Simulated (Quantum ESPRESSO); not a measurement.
# TmPd: which magnetic order is lowest

Does TmPd prefer parallel or opposed moments, or none?

Calculated with Quantum ESPRESSO 7.5; PBE; plane waves with SSSP 1.3 efficiency PBE potentials, no spin-orbit coupling.

## 1. Starting point

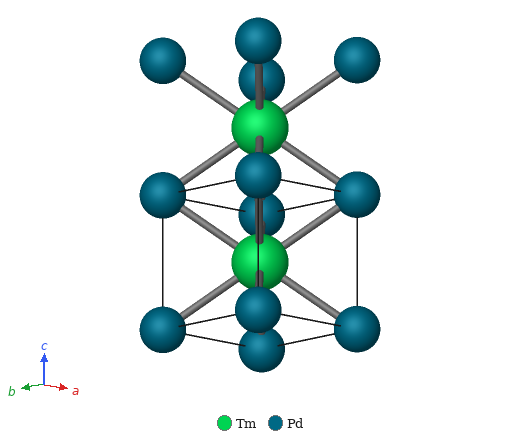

Start, viewed from a free direction; thulium green, palladium blue. 1×1×2 cells are drawn. Some periodic images of atoms are drawn too.

The cell comes from the Crystallography Open Database.

## 2. Run 1 (ferro +)

The signs are those of the starting moments on the seeded atoms, the atoms that are given a moment.

pw.in reads:

```
&CONTROL
  calculation = 'scf'
  prefix = 'pwscf'
  outdir = './tmp'
  pseudo_dir = './pseudo'
  disk_io = 'nowf'
/
&SYSTEM
  ibrav = 0
  celldm(1) = 8
  nat = 2
  ntyp = 2
  ecutwfc = 60
  ecutrho = 400
  nbnd = 29
  occupations = 'smearing'
  smearing = 'fd'
  degauss = 0.00999582
  nspin = 2
  starting_magnetization(1) = 0.087
  starting_magnetization(2) = 0
/
&ELECTRONS
  conv_thr = 4d-09
  electron_maxstep = 150
  mixing_beta = 0.3
/
ATOMIC_SPECIES
Tm    168.9342 Tm.paw.z_23.atompaw.wentzcovitch.v1.2.upf
Pd    106.4200 Pd_ONCV_PBE-1.0.oncvpsp.upf
CELL_PARAMETERS alat
   0.8118735862923    0.0000000000000    0.0000000000000
   0.0000000000000    0.8118735862923    0.0000000000000
   0.0000000000000    0.0000000000000    0.8118735862923
ATOMIC_POSITIONS crystal
Tm      0.5000000000    0.5000000000    0.5000000000
Pd      0.0000000000    0.0000000000    0.0000000000
K_POINTS automatic
8 8 8 0 0 0
```

Launch:

```bash
OMP_NUM_THREADS=1 mpirun -n 4 pw.x -nk 4 -in pw.in > pw.out
```

The program printed:

```text
Program PWSCF v.7.5 starts

     file Tm.paw.z_23.atompaw.wentzcovitch.v1.2.upf: wavefunction(s)  6S 0P 5D 0D 4F 0F renormalized
     Message from routine setup:
     using ibrav=0 with symmetry is DISCOURAGED, use correct ibrav instead

     K-points division:     npool     =       4
     Subspace diagonalization in iterative solution of the eigenvalue problem:

     G-vector sticks info
     --------------------
     sticks:   dense  smooth     PW     G-vecs:    dense   smooth      PW
     Sum        1353     797    241                37121    17077    2945

     Using Slab Decomposition

     bravais-lattice index     =            0
     lattice parameter (alat)  =       8.0000  a.u.
     unit-cell volume          =     273.9903 (a.u.)^3
     number of atoms/cell      =            2
     number of atomic types    =            2
     number of electrons       =        41.00
     number of Kohn-Sham states=           29
     kinetic-energy cutoff     =      60.0000  Ry
     charge density cutoff     =     400.0000  Ry
     scf convergence threshold =      4.0E-09
     mixing beta               =       0.3000
     number of iterations used =            8  plain     mixing
     Exchange-correlation= PBE
                           (   1   4   3   4   0   0   0)

     celldm(1)=   8.000000  celldm(2)=   0.000000  celldm(3)=   0.000000
     celldm(4)=   0.000000  celldm(5)=   0.000000  celldm(6)=   0.000000

     crystal axes: (cart. coord. in units of alat)
               a(1) = (   0.811874   0.000000   0.000000 )
               a(2) = (   0.000000   0.811874   0.000000 )
               a(3) = (   0.000000   0.000000   0.811874 )

     reciprocal axes: (cart. coord. in units 2 pi/alat)
               b(1) = (  1.231719  0.000000  0.000000 )
               b(2) = (  0.000000  1.231719  0.000000 )
               b(3) = (  0.000000  0.000000  1.231719 )

     PseudoPot. # 1 for Tm read from file:
     Tm.paw.z_23.atompaw.wentzcovitch.v1.2.upf
     Pseudo is Projector augmented-wave + core cor, Zval = 23.0
     Generated using ATOMPAW code
     Shape of augmentation charge: BESSEL
     Using radial grid of 1116 points,  8 beta functions with:
                l(1) =   0
                l(2) =   0
                l(3) =   1
                l(4) =   1
                l(5) =   2
                l(6) =   2
                l(7) =   3
                l(8) =   3
     Q(r) pseudized with 0 coefficients

     PseudoPot. # 2 for Pd read from file:
     Pd_ONCV_PBE-1.0.oncvpsp.upf
     Pseudo is Norm-conserving, Zval = 18.0
     Generated using ONCVPSP code by D. R. Hamann
     Using radial grid of 1410 points,  6 beta functions with:
                l(1) =   0
                l(2) =   0
                l(3) =   1
                l(4) =   1
                l(5) =   2
                l(6) =   2

     atomic species   valence    mass     pseudopotential
     Tm               23.00   168.93420     Tm( 1.00)
     Pd               18.00   106.42000     Pd( 1.00)

     Starting magnetic structure
     atomic species   magnetization
     Tm              0.087
     Pd              0.000

     48 Sym. Ops., with inversion, found

   Cartesian axes

     site n.     atom                  positions (alat units)
         1        Tm     tau(   1) = (   0.4059368   0.4059368   0.4059368  )
         2        Pd     tau(   2) = (   0.0000000   0.0000000   0.0000000  )

     number of k points=    35  Fermi-Dirac smearing, width (Ry)=  0.0100
                       cart. coord. in units 2pi/alat
        k(    1) = (   0.0000000   0.0000000   0.0000000), wk =   0.0019531
        k(    2) = (   0.0000000   0.0000000   0.1539649), wk =   0.0117188
        k(    3) = (   0.0000000   0.0000000   0.3079297), wk =   0.0117188
        k(    4) = (   0.0000000   0.0000000   0.4618946), wk =   0.0117188
        k(    5) = (   0.0000000   0.0000000  -0.6158594), wk =   0.0058594
        [... 30 further k-points ...]

     Dense  grid:    37121 G-vectors     FFT dimensions: (  45,  45,  45)

     Smooth grid:    17077 G-vectors     FFT dimensions: (  36,  36,  36)

     Generating pointlists ...
     new r_m :   0.2900 (alat units)  2.3202 (a.u.) for type    1
     new r_m :   0.2900 (alat units)  2.3202 (a.u.) for type    2

     Initial potential from superposition of free atoms

     starting charge      40.9953, renormalised to      41.0000
     Starting wfcs are   42 randomized atomic wfcs
     Checking if some PAW data can be deallocated...

     Self-consistent Calculation

     iteration #  1     ecut=    60.00 Ry     beta= 0.30
     Davidson diagonalization with overlap
     ethr =  1.00E-02,  avg # of iterations =  5.7

     total energy              =   -1199.19382179 Ry
     estimated scf accuracy    <       0.74360265 Ry

     total magnetization       =     0.59 Bohr mag/cell
     absolute magnetization    =     0.61 Bohr mag/cell

     iteration #  2     ecut=    60.00 Ry     beta= 0.30
     Davidson diagonalization with overlap
     ethr =  1.81E-03,  avg # of iterations =  3.0

     total energy              =   -1198.24430271 Ry
     estimated scf accuracy    <      20.84494256 Ry

     total magnetization       =     5.07 Bohr mag/cell
     absolute magnetization    =     5.09 Bohr mag/cell

     iteration #  3     ecut=    60.00 Ry     beta= 0.30
     Davidson diagonalization with overlap
     ethr =  1.81E-03,  avg # of iterations =  2.3

     total energy              =   -1199.68185331 Ry
     estimated scf accuracy    <       0.04415411 Ry

     total magnetization       =     1.28 Bohr mag/cell
     absolute magnetization    =     1.29 Bohr mag/cell

     [... further iterations left out ...]

     iteration # 15     ecut=    60.00 Ry     beta= 0.30
     Davidson diagonalization with overlap
     ethr =  5.13E-10,  avg # of iterations =  2.1

     total energy              =   -1199.68470347 Ry
     estimated scf accuracy    <       0.00000001 Ry

     total magnetization       =     1.41 Bohr mag/cell
     absolute magnetization    =     1.45 Bohr mag/cell

     iteration # 16     ecut=    60.00 Ry     beta= 0.30
     Davidson diagonalization with overlap
     ethr =  3.26E-11,  avg # of iterations =  2.4

     total energy              =   -1199.68470348 Ry
     estimated scf accuracy    <          5.8E-09 Ry

     total magnetization       =     1.41 Bohr mag/cell
     absolute magnetization    =     1.45 Bohr mag/cell

     iteration # 17     ecut=    60.00 Ry     beta= 0.30
     Davidson diagonalization with overlap
     ethr =  1.43E-11,  avg # of iterations =  1.2

     total energy              =   -1199.68470347 Ry
     estimated scf accuracy    <          4.1E-09 Ry

     total magnetization       =     1.41 Bohr mag/cell
     absolute magnetization    =     1.45 Bohr mag/cell

     iteration # 18     ecut=    60.00 Ry     beta= 0.30
     Davidson diagonalization with overlap
     ethr =  9.96E-12,  avg # of iterations =  2.0

     Magnetic moment per site  (integrated on atomic sphere of radius R)
     atom   1 (R=0.290)  charge= 20.9316  magn=  1.4207
     atom   2 (R=0.290)  charge= 17.0565  magn=  0.0028

     End of self-consistent calculation

     [... lines left out ...]
     the Fermi energy is    17.6493 ev

!    total energy              =   -1199.68470348 Ry
     estimated scf accuracy    <          1.9E-09 Ry
     smearing contrib. (-TS)   =      -0.03536249 Ry
     internal energy E=F+TS    =   -1199.64934099 Ry

     The total energy is F=E-TS. E is the sum of the following terms:
     one-electron contribution =    -360.00977587 Ry
     hartree contribution      =     183.56561927 Ry
     xc contribution           =     -60.53008235 Ry
     ewald contribution        =    -474.86113991 Ry
     one-center paw contrib.   =    -487.81396213 Ry

     total magnetization       =     1.41 Bohr mag/cell
     absolute magnetization    =     1.45 Bohr mag/cell

     convergence has been achieved in  18 iterations

=------------------------------------------------------------------------------=
   JOB DONE.
=------------------------------------------------------------------------------=
```

Run time: 52 s. Hardware: 4 MPI ranks of Arm Neoverse V1, shared host; peak memory 0.72 GiB.

Spin moment in the atom's sphere by atom:

```
atom  spin moment in the atom's sphere (μB)
 Tm1                                   1.42
 Pd2                                   0.00
```

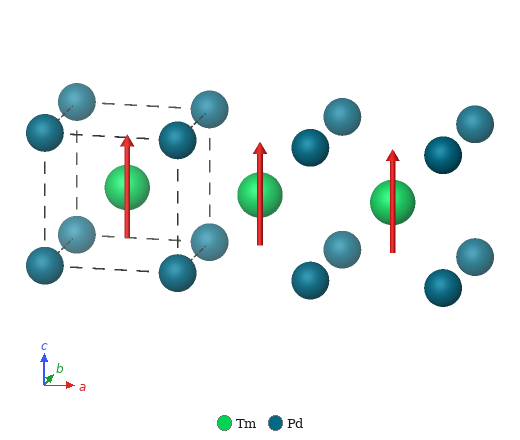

Spin moment in the atom's sphere as arrows, the longest 1.42 μB. Up and down stand for the sign. Arrows give size and sign along the axis of quantisation, drawn up and down the page. 3×1×1 cells are drawn. Some periodic images of atoms are drawn too.

Numbers from this step:

```
smearing term TS       : 0.4811 eV
magnetization          : 1.41 μB
absolute magnetization : 1.446 μB
final state            : ferromagnetic
```

## 3. Run 2, typed as antiferro q=(0,0,1/2) +−

This order needs a doubled cell of 4 atoms. The wavevector q is in fractions of the reciprocal vectors of the crystal's primitive cell, as the cells of these inputs are built from it; moments change sign between cells as cos(2π q·R).

pw.in reads:

```
&CONTROL
  calculation = 'scf'
  prefix = 'pwscf'
  outdir = './tmp'
  pseudo_dir = './pseudo'
  disk_io = 'nowf'
/
&SYSTEM
  ibrav = 0
  celldm(1) = 8
  nat = 4
  ntyp = 3
  ecutwfc = 60
  ecutrho = 400
  nbnd = 52
  occupations = 'smearing'
  smearing = 'fd'
  degauss = 0.00999582
  nspin = 2
  starting_magnetization(1) = 0.087
  starting_magnetization(2) = -0.087
  starting_magnetization(3) = 0
/
&ELECTRONS
  conv_thr = 8d-09
  electron_maxstep = 150
  mixing_beta = 0.3
/
ATOMIC_SPECIES
Tm1   168.9342 Tm.paw.z_23.atompaw.wentzcovitch.v1.2.upf
Tm2   168.9342 Tm.paw.z_23.atompaw.wentzcovitch.v1.2.upf
Pd    106.4200 Pd_ONCV_PBE-1.0.oncvpsp.upf
CELL_PARAMETERS alat
   0.8118735862923    0.0000000000000    0.0000000000000
   0.0000000000000    0.8118735862923    0.0000000000000
   0.0000000000000    0.0000000000000    1.6237471725847
ATOMIC_POSITIONS crystal
Tm1     0.5000000000    0.5000000000    0.2500000000
Tm2     0.5000000000    0.5000000000    0.7500000000
Pd      0.0000000000    0.0000000000    0.0000000000
Pd      0.0000000000    0.0000000000    0.5000000000
K_POINTS automatic
8 8 4 0 0 0
```

The program printed:

```text
[banner, memory and clock lines left out]
Program PWSCF v.7.5 starts

     file Tm.paw.z_23.atompaw.wentzcovitch.v1.2.upf: wavefunction(s)  6S 0P 5D 0D 4F 0F renormalized
     file Tm.paw.z_23.atompaw.wentzcovitch.v1.2.upf: wavefunction(s)  6S 0P 5D 0D 4F 0F renormalized
     Message from routine setup:
     using ibrav=0 with symmetry is DISCOURAGED, use correct ibrav instead

     bravais-lattice index     =            0
     lattice parameter (alat)  =       8.0000  a.u.
     unit-cell volume          =     547.9806 (a.u.)^3
     number of atoms/cell      =            4
     number of atomic types    =            3
     number of electrons       =        82.00
     number of Kohn-Sham states=           52
     kinetic-energy cutoff     =      60.0000  Ry
     charge density cutoff     =     400.0000  Ry
     scf convergence threshold =      8.0E-09
     mixing beta               =       0.3000
     number of iterations used =            8  plain     mixing
     Exchange-correlation= PBE
                           (   1   4   3   4   0   0   0)

     celldm(1)=   8.000000  celldm(2)=   0.000000  celldm(3)=   0.000000
     celldm(4)=   0.000000  celldm(5)=   0.000000  celldm(6)=   0.000000

     crystal axes: (cart. coord. in units of alat)
               a(1) = (   0.811874   0.000000   0.000000 )
               a(2) = (   0.000000   0.811874   0.000000 )
               a(3) = (   0.000000   0.000000   1.623747 )

     reciprocal axes: (cart. coord. in units 2 pi/alat)
               b(1) = (  1.231719  0.000000  0.000000 )
               b(2) = (  0.000000  1.231719  0.000000 )
               b(3) = (  0.000000  0.000000  0.615859 )

     PseudoPot. # 1 for Tm read from file:
     Tm.paw.z_23.atompaw.wentzcovitch.v1.2.upf
     Pseudo is Projector augmented-wave + core cor, Zval = 23.0

     PseudoPot. # 2 for Tm read from file:
     Tm.paw.z_23.atompaw.wentzcovitch.v1.2.upf
     Pseudo is Projector augmented-wave + core cor, Zval = 23.0

     PseudoPot. # 3 for Pd read from file:
     Pd_ONCV_PBE-1.0.oncvpsp.upf
     Pseudo is Norm-conserving, Zval = 18.0

     atomic species   valence    mass     pseudopotential
     Tm1              23.00   168.93420     Tm( 1.00)
     Tm2              23.00   168.93420     Tm( 1.00)
     Pd               18.00   106.42000     Pd( 1.00)

     Starting magnetic structure
     atomic species   magnetization
     Tm1             0.087
     Tm2            -0.087
     Pd              0.000

     16 Sym. Ops., with inversion, found ( 8 have fractional translation)

   Cartesian axes

     site n.     atom                  positions (alat units)
         1        Tm1    tau(   1) = (   0.4059368   0.4059368   0.4059368  )
         2        Tm2    tau(   2) = (   0.4059368   0.4059368   1.2178104  )
         3        Pd     tau(   3) = (   0.0000000   0.0000000   0.0000000  )
         4        Pd     tau(   4) = (   0.0000000   0.0000000   0.8118736  )

     number of k points=    45  Fermi-Dirac smearing, width (Ry)=  0.0100
                       cart. coord. in units 2pi/alat
        k(    1) = (   0.0000000   0.0000000   0.0000000), wk =   0.0039062
        k(    2) = (   0.0000000   0.0000000   0.1539649), wk =   0.0078125
        k(    3) = (   0.0000000   0.0000000  -0.3079297), wk =   0.0039062
        k(    4) = (   0.0000000   0.1539649   0.0000000), wk =   0.0156250
        k(    5) = (   0.0000000   0.1539649   0.1539649), wk =   0.0312500
        [... 40 further k-points ...]

     Dense  grid:    74195 G-vectors     FFT dimensions: (  45,  45,  90)

     Smooth grid:    34317 G-vectors     FFT dimensions: (  36,  36,  72)

     Generating pointlists ...
     new r_m :   0.2900 (alat units)  2.3202 (a.u.) for type    1
     new r_m :   0.2900 (alat units)  2.3202 (a.u.) for type    2
     new r_m :   0.2900 (alat units)  2.3202 (a.u.) for type    3

     Initial potential from superposition of free atoms

     starting charge      81.9906, renormalised to      82.0000
     Starting wfcs are   84 randomized atomic wfcs
     Checking if some PAW data can be deallocated...

     Self-consistent Calculation

     iteration #  1     ecut=    60.00 Ry     beta= 0.30
     Davidson diagonalization with overlap
     ethr =  1.00E-02,  avg # of iterations =  4.4

     total energy              =   -2398.31069019 Ry
     estimated scf accuracy    <       1.65309629 Ry

     total magnetization       =    -1.01 Bohr mag/cell
     absolute magnetization    =     1.50 Bohr mag/cell

     iteration #  2     ecut=    60.00 Ry     beta= 0.30
     Davidson diagonalization with overlap
     ethr =  2.02E-03,  avg # of iterations =  4.3

     total energy              =   -2396.70034881 Ry
     estimated scf accuracy    <     131.34604902 Ry

     total magnetization       =    -0.01 Bohr mag/cell
     absolute magnetization    =     0.48 Bohr mag/cell

     [... further iterations left out ...]

     iteration # 32     ecut=    60.00 Ry     beta= 0.30
     Davidson diagonalization with overlap
     ethr =  4.69E-11,  avg # of iterations =  1.2

     total energy              =   -2399.36891911 Ry
     estimated scf accuracy    <       0.00000016 Ry

     total magnetization       =     0.00 Bohr mag/cell
     absolute magnetization    =     2.87 Bohr mag/cell

     iteration # 33     ecut=    60.00 Ry     beta= 0.30
     Davidson diagonalization with overlap
     ethr =  4.69E-11,  avg # of iterations =  2.2

     Magnetic moment per site  (integrated on atomic sphere of radius R)
     atom   1 (R=0.290)  charge= 20.9313  magn=  1.4258
     atom   2 (R=0.290)  charge= 20.9313  magn= -1.4257
     atom   3 (R=0.290)  charge= 17.0567  magn=  0.0000
     atom   4 (R=0.290)  charge= 17.0567  magn=  0.0000

     End of self-consistent calculation

     [... lines left out ...]
     the Fermi energy is    17.6448 ev

!    total energy              =   -2399.36891939 Ry
     estimated scf accuracy    <          3.2E-09 Ry
     smearing contrib. (-TS)   =      -0.07148027 Ry
     internal energy E=F+TS    =   -2399.29743912 Ry

     The total energy is F=E-TS. E is the sum of the following terms:
     one-electron contribution =    -720.01904753 Ry
     hartree contribution      =     367.13002452 Ry
     xc contribution           =    -121.06029366 Ry
     ewald contribution        =    -949.72227982 Ry
     one-center paw contrib.   =    -975.62584263 Ry

     total magnetization       =     0.00 Bohr mag/cell
     absolute magnetization    =     2.87 Bohr mag/cell

     convergence has been achieved in  33 iterations
```

The job ended after 6.3 min (4 MPI ranks; peak memory 1.4 GiB).

Spin moment in the atom's sphere by atom:

```
atom  spin moment in the atom's sphere (μB)
 Tm1                                   1.43
 Tm2                                  -1.43
 Pd3                                   0.00
 Pd4                                   0.00
```

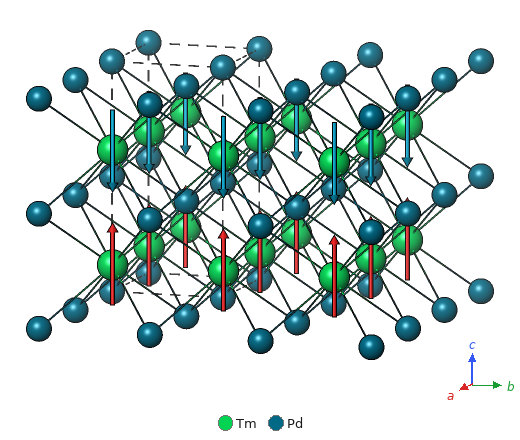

Spin moment in the atom's sphere as arrows, the longest 1.43 μB. Up and down stand for the sign. Arrows give size and sign along the axis of quantisation, drawn up and down the page. The two directions have two colours. 3×3×1 cells are drawn. Some periodic images of atoms are drawn too.

Read from the output:

* smearing term TS: 0.9725 eV
* magnetization: 0 μB
* absolute magnetization: 2.865 μB
* final state: antiferromagnetic

[end of part 1 of 2]

[Logs and program files are shortened in this print: banners, set-up blocks, solver, clock and traceback lines can be left out without a mark of their own.]

[Logs are printed without paths, hosts, clocks, repeated set-up lines and the standing remarks that a program may print on its own settings, such as how far it seeks lower states.]

[Hosts, paths, dates, database ids (printed as entryN), source tags and the programs' standing remarks are cut or masked in the printed files.]

[Where a cell is said to come from a database of computed structures, the database is the Materials Project.]
